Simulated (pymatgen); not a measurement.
# Na₂TiO₃ seen with X-rays and with neutrons

Na₂TiO₃ in the orthorhombic space group Immm; a = 3.028 Å, b = 4.253 Å and c = 10.252 Å (computed by DFT). Both patterns were computed from this one structure by kinematic theory, for X-rays of 0.7293 Å and neutrons of 1.5402 Å (nuclear scattering alone). The axis d doesn’t depend on the wavelength, so lines of the same planes stand at the same place.

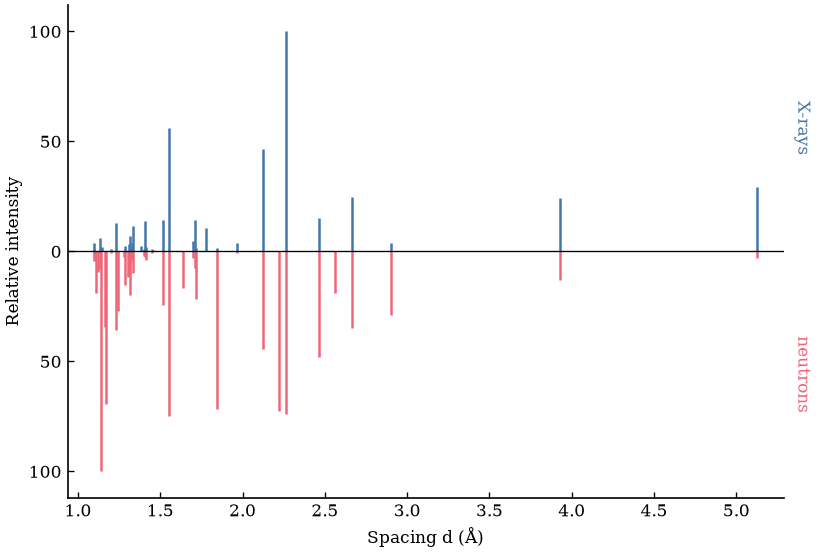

In the range that both cover, (103) (d = 2.267 Å) is the strongest line with X-rays and (118) (d = 1.137 Å) with neutrons. (015) goes from 1 % with X-rays to 72 % with neutrons. (002) goes from 29 % with X-rays to 3 % with neutrons. X-rays scatter from electrons, so Ti with 22 of them outweighs O with 8, and the atoms' scattering falls off towards small d. Neutrons scatter from nuclei, without such a fall-off, and with scattering lengths that have nothing to do with the number of electrons: −3.4 fm for Ti, 3.6 fm for Na and 5.8 fm for O. The negative sign of Ti means a phase opposite to that of the other nuclei. Both patterns are scaled to their strongest line in the range shown; lines under about 1 % are missing. Whether Na₂TiO₃ takes this structure at room conditions isn't tested here.

What the underlying runs cost (pymatgen, Na2TiO3), all on 1 thread of Arm Neoverse N1, shared host:

| run | wall time |
| --- | --- |
| X-ray powder pattern | 2 s |
| neutron powder pattern | 2 s |
